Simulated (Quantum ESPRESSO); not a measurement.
# BaF2 (Frankdicksonite): phonons by level of theory, part 3 of 7

Aim: how far do the phonons of BaF2 (Frankdicksonite) hang on the functional and the potentials?

Quantum ESPRESSO 7.5; DFT LDA, scalar-relativistic, plane waves, PseudoDojo norm-conserving pseudopotentials.

So far, mean static dielectric tensor (ions relaxed, fixed cell): step 6 (modes with the sum rule) 7.43.

## (8) Relaxing the cell and atoms, PBE, PseudoDojo NC

Each level has its own equilibrium cell, and frequencies belong to that cell.

The potential files change with the level, under the same file names as before.

This step: DFT PBE, scalar-relativistic, plane waves, PseudoDojo norm-conserving pseudopotentials (Quantum ESPRESSO 7.5).

relax.in reads:

```
 &control
    calculation='vc-relax',
    prefix='x',
    outdir='./tmp',
    pseudo_dir='./pseudo',
    tprnfor=.true.,
    tstress=.true.,
    forc_conv_thr=2.0d-05,
    etot_conv_thr=1.0d-07,
    nstep=40,
 /
 &system
    ibrav=0,
    nat=3,
    ntyp=2,
    ecutwfc=101,
    occupations='fixed',
    nbnd=14,
 /
 &electrons
    conv_thr=1.0d-11,
    mixing_beta=0.7,
    electron_maxstep=100,
 /
 &ions
 /
 &cell
    press_conv_thr=0.2,
 /
ATOMIC_SPECIES
 Ba    137.3270  Ba.upf
 F      18.9984  F.upf
CELL_PARAMETERS angstrom
    -3.029967808    0.000000000    3.029967808
     0.000000000    3.029967808    3.029967808
    -3.029967808    3.029967808    0.000000000
ATOMIC_POSITIONS crystal
 Ba     0.000000000   0.000000000   0.000000000
 F      0.750000000   0.750000000   0.750000000
 F      0.250000000   0.250000000   0.250000000
K_POINTS automatic
 8 8 8 0 0 0
```

Launch:

```console
$ OMP_NUM_THREADS=1 mpirun -n 4 pw.x -nk 4 -in relax.in > relax.out
```

What it wrote:

```text
[banners, grids, parts of the stress and lines that vanish by symmetry left out]
[banner, memory and clock lines left out]
Program PWSCF v.7.5

[...]
kinetic-energy cutoff     =     101.0000  Ry
     charge density cutoff     =     404.0000  Ry
     scf convergence threshold =      1.0E-11
[...]
energy convergence thresh.=      1.0E-07
     force convergence thresh. =      2.0E-05
     press convergence thresh. =      2.0E-01
     Exchange-correlation= PBE
                           (   1   4   3   4   0   0   0)
[...]
48 Sym. Ops., with inversion, found
[...]
number of k points=    29
[...]
End of self-consistent calculation
[...]
highest occupied, lowest unoccupied level (ev):     3.8887   11.0024
!    total energy              =    -155.30772345 Ry
[...]
convergence has been achieved in  13 iterations
[...]
press convergence thresh. =      2.0E-01
     Exchange-correlation= PBE
                           (   1   4   3   4   0   0   0)
[...]
48 Sym. Ops., with inversion, found
[...]
number of k points=    29
[...]
c_bands:  1 eigenvalues not converged
     c_bands:  1 eigenvalues not converged
[...]
End of self-consistent calculation
[...]
highest occupied, lowest unoccupied level (ev):     2.9466    9.6321
!    total energy              =    -155.31559671 Ry
[...]
convergence has been achieved in  15 iterations
[...]
atom    1 type  1   force =     0.00000000   -0.00000000    0.00000000
     atom    2 type  2   force =    -0.00000000    0.00000000   -0.00000000
     atom    3 type  2   force =     0.00000000   -0.00000000    0.00000000
     Total force =     0.000000     Total SCF correction =     0.000000
[...]
total   stress  (Ry/bohr**3)                   (kbar)     P=        0.02
[...]
XML data file, charge density, pseudopotentials, collected wavefunctions
```

The job ended after 2 min (4 MPI ranks of Arm Neoverse V1, shared host).

The steps of the relaxation:

```csv
step,energy less that of the first step (eV),largest force (eV/Å),pressure (GPa),volume (Å³)
1,0.0000,0.0000,6.60,55.63
2,-0.0622,0.0000,4.00,57.53
3,-0.0988,0.0000,1.58,59.66
4,-0.1067,0.0000,0.17,61.14
5,-0.1068,0.0000,0.01,61.32
6,-0.1068,0.0000,0.00,61.33
7,-0.1071,0.0000,0.00,61.33
```

```csv
"conventional cell, symmetrised",before,after,change
a (Å),6.060,6.260,+3.3 %
b (Å),6.060,6.260,+3.3 %
c (Å),6.060,6.260,+3.3 %
volume (Å³/atom),18.54,20.44,+10.2 %
```

Final coordinates:

```
Ba F
1.0
    -3.13001    0.00000    3.13001
     0.00000    3.13001    3.13001
    -3.13001    3.13001    0.00000
Ba F
1 2
Direct
  0.00000 0.00000 0.00000
  0.75000 0.75000 0.75000
  0.25000 0.25000 0.25000
```

This step gave:

```
volume per atom   : 20.44 Å³
pressure          : 0.002 GPa
gap on the k-mesh : 6.685 eV
```

The volume changes by +10.2 % from the cell with which this run began.

## (9) Ground state, PBE, PseudoDojo NC

scf.in reads:

```
 &control
    calculation='scf',
    prefix='x',
    outdir='./tmp',
    pseudo_dir='./pseudo',
    tprnfor=.true.,
    tstress=.true.,
 /
 &system
    ibrav=0,
    nat=3,
    ntyp=2,
    ecutwfc=84.0,
    occupations='fixed',
    nbnd=14,
 /
 &electrons
    conv_thr=1.0d-12,
    mixing_beta=0.7,
    electron_maxstep=100,
 /
ATOMIC_SPECIES
 Ba    137.3270  Ba.upf
 F      18.9984  F.upf
CELL_PARAMETERS angstrom
    -3.130014553    0.000000000    3.130014553
     0.000000000    3.130014553    3.130014553
    -3.130014553    3.130014553    0.000000000
ATOMIC_POSITIONS crystal
 Ba     0.000000000   0.000000000   0.000000000
 F      0.750000000   0.750000000   0.750000000
 F      0.250000000   0.250000000   0.250000000
K_POINTS automatic
 8 8 8 0 0 0
```

Launch:

```console
$ OMP_NUM_THREADS=1 mpirun -n 4 pw.x -nk 4 -in scf.in > scf.out
```

What it wrote:

```text
[banners, grids, parts of the stress and lines that vanish by symmetry left out]
[banner, memory and clock lines left out]
Program PWSCF v.7.5

[...]
kinetic-energy cutoff     =      84.0000  Ry
     charge density cutoff     =     336.0000  Ry
     scf convergence threshold =      1.0E-12
[...]
Exchange-correlation= PBE
                           (   1   4   3   4   0   0   0)
[...]
48 Sym. Ops., with inversion, found
[...]
number of k points=    29
[...]
End of self-consistent calculation
[...]
highest occupied, lowest unoccupied level (ev):     2.9466    9.6321
!    total energy              =    -155.31555444 Ry
[...]
convergence has been achieved in  13 iterations
[...]
atom    1 type  1   force =    -0.00000000   -0.00000000   -0.00000000
     atom    2 type  2   force =    -0.00000000    0.00000000    0.00000000
     atom    3 type  2   force =     0.00000000   -0.00000000    0.00000000
     Total force =     0.000000     Total SCF correction =     0.000000
[...]
total   stress  (Ry/bohr**3)                   (kbar)     P=       -0.01
[...]
XML data file, charge density, pseudopotentials, collected wavefunctions
```

The job ended after 18 s (4 MPI ranks).

Numbers from this step:

```
pressure : -0.001 GPa
```

## (10) Zone-centre response, PBE, PseudoDojo NC

It starts from a fresh copy of the ground state of step 9.

ph.in reads:

```
phonons
 &inputph
    prefix='x',
    outdir='./tmp',
    fildyn='g.dyn',
    tr2_ph=1.0d-18,
    epsil=.true.,
 /
0.000000000000 0.000000000000 0.000000000000
```

Launch:

```console
$ OMP_NUM_THREADS=1 mpirun -n 4 ph.x -nk 4 -in ph.in > ph.out
```

What it wrote:

```text
[banners, grids, parts of the stress and lines that vanish by symmetry left out]
[banner, memory and clock lines left out]
Program PHONON v.7.5

[...]
Exchange-correlation= PBE
                           (   1   4   3   4   0   0   0)
[...]
kinetic-energy cut-off    =      84.0000  Ry
     charge density cut-off    =     336.0000  Ry
     convergence threshold     =      1.0E-18
[...]
Exchange-correlation= PBE
                           (   1   4   3   4   0   0   0)
[...]
q = (   0.0000000   0.0000000   0.0000000 )
     49 Sym.Ops. (with q -> -q+G )
     G cutoff =  595.5250  (  43143 G-vectors)     FFT grid: ( 50, 50, 50)
     number of k points=    29
[...]
Mode symmetry, O_h (m-3m)  point group:
[...]
Dielectric constant
[...]
End of electric fields calculation
          Dielectric constant in cartesian axis
          (       2.321560676      -0.000000000      -0.000000000 )
[...]
Effective charges Sum: Mean:       -0.00007
[...]
Effective charges (d Force / dE) in cartesian axis with asr applied:
           atom    1  Ba    Mean Z*:        2.56948
[...]
atom    2  F     Mean Z*:       -1.28474
[...]
atom    3  F     Mean Z*:       -1.28474
[...]
q = (    0.000000000   0.000000000   0.000000000 )
[...]
freq (    1) =      -0.009329 [THz] =      -0.311197 [cm-1]
     freq (    2) =      -0.009329 [THz] =      -0.311197 [cm-1]
     freq (    3) =      -0.009329 [THz] =      -0.311197 [cm-1]
     freq (    4) =       4.988495 [THz] =     166.398270 [cm-1]
     freq (    5) =       4.988495 [THz] =     166.398270 [cm-1]
     freq (    6) =       4.988495 [THz] =     166.398270 [cm-1]
     freq (    7) =       6.978638 [THz] =     232.782315 [cm-1]
     freq (    8) =       6.978638 [THz] =     232.782315 [cm-1]
     freq (    9) =       6.978638 [THz] =     232.782315 [cm-1]
[...]
Mode symmetry, O_h (m-3m)  point group:
     freq (   1-   3) =         -0.3  [cm-1]   --> T_1u G_15  G_4- I
     freq (   4-   6) =        166.4  [cm-1]   --> T_1u G_15  G_4- I
     freq (   7-   9) =        232.8  [cm-1]   --> T_2g G_25' G_5+ R
```

Wall time 6.7 min (4 MPI ranks).

Numbers from this step:

```
miss of the charge sum rule                                       : 8.00e-5 e
largest acoustic frequency at the zone centre before the sum rule : -0.31 cm⁻¹
highest optical zone-centre mode (no LO-TO term)                  : 232.8 cm⁻¹
lowest optical zone-centre mode                                   : 166.4 cm⁻¹
mean high-frequency dielectric constant                           : 2.322
largest Born charge in size (third of the trace)                  : 2.570 e
```

Born charge (rows field, columns displacement), before the sum rule (e), principal values of the symmetric part by kind of site:

```csv
atom,atoms with these values,low,middle,high,mean
Ba1,1,2.57,2.57,2.57,2.57
F2,2,-1.28,-1.28,-1.28,-1.28
```

In full for Ba1:

```
2.57 0.00 0.00
0.00 2.57 0.00
0.00 0.00 2.57
```

The acoustic modes at Γ come out as far as 0.3 cm⁻¹ from zero, where they should vanish, a small numerical error; the Born charges miss their sum rule by 8.0e-5 e, which is good.

## (11) Zone-centre analysis, PBE, PseudoDojo NC

dynmat.in reads:

```
 &input
    fildyn='g.dyn',
    asr='simple',
    fileig='dynmat.eig',
    lperm=.true.,
 /
```

Launch:

```console
$ dynmat.x -in dynmat.in > dynmat.out
```

What it wrote:

```text
[banners, grids, parts of the stress and lines that vanish by symmetry left out]
[banner, memory and clock lines left out]
Program DYNMAT v.7.5

     Reading Dynamical Matrix from file g.dyn
     ...Force constants read
     ...epsilon and Z* read
     A direction for q was not specified:TO-LO splitting will be absent

     Polarizability (A^3 units)
     multiply by 0.694194 for Clausius-Mossotti correction
         6.449801   -0.000000   -0.000000
        -0.000000    6.449801    0.000000
[...]
IR activities are in (D/A)^2/amu units

# mode   [cm-1]    [THz]      IR
    1      0.00    0.0000    0.0000
    2      0.00    0.0000    0.0000
[...]
8    232.77    6.9783    0.0000
    9    232.77    6.9783    0.0000

Electronic dielectric permittivity tensor (relative, adimensional)
[...]
... with zone-center polar mode contributions
[...]
-0.000000    8.750515   -0.000000
        -0.000000   -0.000000    8.750515

[end of the log left out, with the tail of the file of modes that dynmat.x writes under the same name]
```

Run time: 0.47 s. Hardware: 1 thread.

This step gave:

| Quantity | Value |
| --- | --- |
| mean static dielectric constant | 8.751 |

Unit eigenvectors of the mass-weighted matrix after the sum rule; no LO-TO term. The modes at Γ (shares of kinetic energy by element, %):

```csv
mode,frequency (cm⁻¹),symmetry,Ba %,F %
1,0.0,acoustic,78,22
2,0.0,acoustic,78,22
3,0.0,acoustic,78,22
4,166.4,T1u,22,78
5,166.4,T1u,22,78
6,166.4,T1u,22,78
7,232.8,T2g,0,100
8,232.8,T2g,0,100
9,232.8,T2g,0,100
```

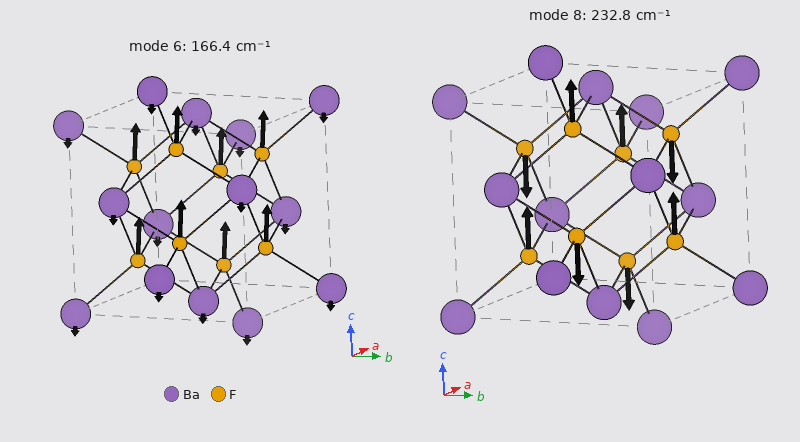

Displacement patterns of modes 6 and 8 at Γ; arrows are exaggerated. Some periodic images of atoms are drawn too.

With PBE and PseudoDojo NC the highest optical mode lies at 233 cm⁻¹, -10.0 % from the first level, in a cell 10.2 % larger.

## (12) Check by a frozen phonon, PBE, PseudoDojo NC

The atoms are moved along one mode, by 0.015 Å at most in any Cartesian component, and the restoring forces give its frequency without the response code: a check of the response kernel of this functional.

frozen.in reads:

```
 &control
    calculation='scf',
    prefix='x',
    outdir='./tmp',
    pseudo_dir='./pseudo',
    tprnfor=.true.,
 /
 &system
    ibrav=0,
    nat=3,
    ntyp=2,
    ecutwfc=84.0,
    occupations='fixed',
    nbnd=14,
 /
 &electrons
    conv_thr=1.0d-11,
    mixing_beta=0.7,
    electron_maxstep=100,
 /
ATOMIC_SPECIES
 Ba    137.3270  Ba.upf
 F      18.9984  F.upf
CELL_PARAMETERS angstrom
    -3.130014553    0.000000000    3.130014553
     0.000000000    3.130014553    3.130014553
    -3.130014553    3.130014553    0.000000000
ATOMIC_POSITIONS crystal
 Ba     0.000000000   0.000000000   0.000000000
 F      0.748250354   0.751749646   0.746957336
 F      0.251749646   0.248250354   0.253042664
K_POINTS automatic
 8 8 8 0 0 0
```

Launch:

```console
$ OMP_NUM_THREADS=1 mpirun -n 4 pw.x -nk 4 -in frozen.in > frozen.out
```

What it wrote:

```text
[banner, memory and clock lines left out]
Program PWSCF v.7.5

     Message from routine setup:
     using ibrav=0 with symmetry is DISCOURAGED, use correct ibrav instead

     G-vector sticks info

     bravais-lattice index     =            0
     lattice parameter (alat)  =       8.3649  a.u.
     unit-cell volume          =     413.8716 (a.u.)^3
     number of atoms/cell      =            3
     number of atomic types    =            2
     number of electrons       =        24.00
     number of Kohn-Sham states=           14
     kinetic-energy cutoff     =      84.0000  Ry
     charge density cutoff     =     336.0000  Ry
     scf convergence threshold =      1.0E-11
     mixing beta               =       0.7000
     number of iterations used =            8  plain     mixing
     Exchange-correlation= PBE
                           (   1   4   3   4   0   0   0)

     celldm(1)=   8.364890  celldm(2)=   0.000000  celldm(3)=   0.000000
     celldm(4)=   0.000000  celldm(5)=   0.000000  celldm(6)=   0.000000

     crystal axes: (cart. coord. in units of alat)
               a(1) = (  -0.707107   0.000000   0.707107 )
               a(2) = (   0.000000   0.707107   0.707107 )
               a(3) = (  -0.707107   0.707107   0.000000 )

     reciprocal axes: (cart. coord. in units 2 pi/alat)
               b(1) = ( -0.707107 -0.707107  0.707107 )
               b(2) = (  0.707107  0.707107  0.707107 )
               b(3) = ( -0.707107  0.707107 -0.707107 )

     PseudoPot. # 1 for Ba read from file:
     ./pseudo/Ba.upf
     Pseudo is Norm-conserving + core correction, Zval = 10.0
     Using radial grid of 1958 points,  6 beta functions with:
                l(1) =   0
                l(2) =   0
                l(3) =   1
                l(4) =   1
                l(5) =   2
                l(6) =   2

     PseudoPot. # 2 for F  read from file:
     ./pseudo/F.upf
     Pseudo is Norm-conserving + core correction, Zval =  7.0
     Using radial grid of  832 points,  5 beta functions with:
                l(1) =   0
                l(2) =   0
                l(3) =   1
                l(4) =   1
                l(5) =   2

     atomic species   valence    mass     pseudopotential
     Ba               10.00   137.32700     Ba( 1.00)
     F                 7.00    18.99840     F ( 1.00)

      2 Sym. Ops., with inversion, found

   Cartesian axes

     site n.     atom                  positions (alat units)
         1        Ba     tau(   1) = (   0.0000000   0.0000000   0.0000000  )
         2        F      tau(   2) = (  -1.0572715   1.0597459   1.0606602  )
         3        F      tau(   3) = (  -0.3569421   0.3544677   0.3535534  )

     number of k points=   260

     Number of k-points >= 100: set verbosity='high' to print them.

     Dense  grid:    43143 G-vectors     FFT dimensions: (  50,  50,  50)

     Initial potential from superposition of free atoms

     starting charge      23.9834, renormalised to      24.0000
     Starting wfcs are   13 randomized atomic wfcs +    1 random wfcs

     per-process dynamical memory:   109.3 Mb

     Self-consistent Calculation

     iteration #  1     ecut=    84.00 Ry     beta= 0.70
     Davidson diagonalization with overlap
     ethr =  1.00E-02,  avg # of iterations =  5.2

     total energy              =    -155.12122985 Ry
     estimated scf accuracy    <       0.42976148 Ry

     iteration #  2     ecut=    84.00 Ry     beta= 0.70
     Davidson diagonalization with overlap
     ethr =  1.79E-03,  avg # of iterations =  3.1

     total energy              =    -155.21775901 Ry
     estimated scf accuracy    <       0.46969423 Ry

     iteration #  3     ecut=    84.00 Ry     beta= 0.70
     Davidson diagonalization with overlap
     ethr =  1.79E-03,  avg # of iterations =  2.0

     total energy              =    -155.31475392 Ry
     estimated scf accuracy    <       0.00282219 Ry

     iteration #  4     ecut=    84.00 Ry     beta= 0.70
     Davidson diagonalization with overlap
     ethr =  1.18E-05,  avg # of iterations =  8.3

     total energy              =    -155.31527597 Ry
     estimated scf accuracy    <       0.00136185 Ry

     iteration #  5     ecut=    84.00 Ry     beta= 0.70
     Davidson diagonalization with overlap
     ethr =  5.67E-06,  avg # of iterations =  2.4

     total energy              =    -155.31547070 Ry
     estimated scf accuracy    <       0.00002171 Ry

     iteration #  6     ecut=    84.00 Ry     beta= 0.70
     Davidson diagonalization with overlap
     ethr =  9.05E-08,  avg # of iterations =  4.3

     total energy              =    -155.31548511 Ry
     estimated scf accuracy    <       0.00005421 Ry

     iteration #  7     ecut=    84.00 Ry     beta= 0.70
     Davidson diagonalization with overlap
     c_bands:  1 eigenvalues not converged
     ethr =  9.05E-08,  avg # of iterations =  2.2

     total energy              =    -155.31548582 Ry
     estimated scf accuracy    <       0.00000821 Ry

     iteration #  8     ecut=    84.00 Ry     beta= 0.70
     Davidson diagonalization with overlap
     ethr =  3.42E-08,  avg # of iterations =  2.0

     total energy              =    -155.31548720 Ry
     estimated scf accuracy    <       0.00000015 Ry

     iteration #  9     ecut=    84.00 Ry     beta= 0.70
     Davidson diagonalization with overlap
     ethr =  6.36E-10,  avg # of iterations =  3.2

     total energy              =    -155.31548727 Ry
     estimated scf accuracy    <          1.0E-09 Ry

     iteration # 10     ecut=    84.00 Ry     beta= 0.70
     Davidson diagonalization with overlap
     ethr =  4.15E-12,  avg # of iterations =  3.2

     total energy              =    -155.31548727 Ry
     estimated scf accuracy    <          2.2E-09 Ry

     iteration # 11     ecut=    84.00 Ry     beta= 0.70
     Davidson diagonalization with overlap
     ethr =  4.15E-12,  avg # of iterations =  3.0

     total energy              =    -155.31548727 Ry
     estimated scf accuracy    <          2.0E-10 Ry

     iteration # 12     ecut=    84.00 Ry     beta= 0.70
     Davidson diagonalization with overlap
     ethr =  8.38E-13,  avg # of iterations =  2.0

     total energy              =    -155.31548727 Ry
     estimated scf accuracy    <          1.4E-11 Ry

     iteration # 13     ecut=    84.00 Ry     beta= 0.70
     Davidson diagonalization with overlap
     ethr =  1.00E-13,  avg # of iterations =  2.0

     End of self-consistent calculation

     Number of k-points >= 100: set verbosity='high' to print the bands.

     highest occupied, lowest unoccupied level (ev):     2.9486    9.6314

!    total energy              =    -155.31548727 Ry
     estimated scf accuracy    <          3.8E-13 Ry

     The total energy is the sum of the following terms:
     one-electron contribution =     -57.41082572 Ry
     hartree contribution      =      42.52338246 Ry
     xc contribution           =     -35.68323576 Ry
     ewald contribution        =    -104.74480826 Ry

     convergence has been achieved in  13 iterations

     Forces acting on atoms (cartesian axes, Ry/au):

     atom    1 type  1   force =     0.00000000    0.00000000    0.00000000
     atom    2 type  2   force =    -0.00220932    0.00059588   -0.00001860
     atom    3 type  2   force =     0.00220932   -0.00059588    0.00001860

     Total force =     0.003236     Total SCF correction =     0.000000

     XML data file, charge density, pseudopotentials, collected wavefunctions
```

Elapsed: 2.3 min, on 4 MPI ranks.

Numbers from this step:

* gap on the k-mesh: 6.683 eV
* frequency from the forces: 232.8 cm⁻¹
* frequency from linear response: 232.8 cm⁻¹

The forces give 232.8 cm⁻¹ against 232.8 cm⁻¹ from linear response after the sum rule.

[end of part 3 of 7]

[Host names and launcher messages were left out of these logs when they were recorded.]

[Logs are printed without paths, hosts, clocks, repeated set-up lines and the standing remarks that a program may print on its own settings, such as how far it seeks lower states.]

[Hosts, paths, dates, database ids (printed as entryN), source tags and the programs' standing remarks are cut or masked in the printed files.]
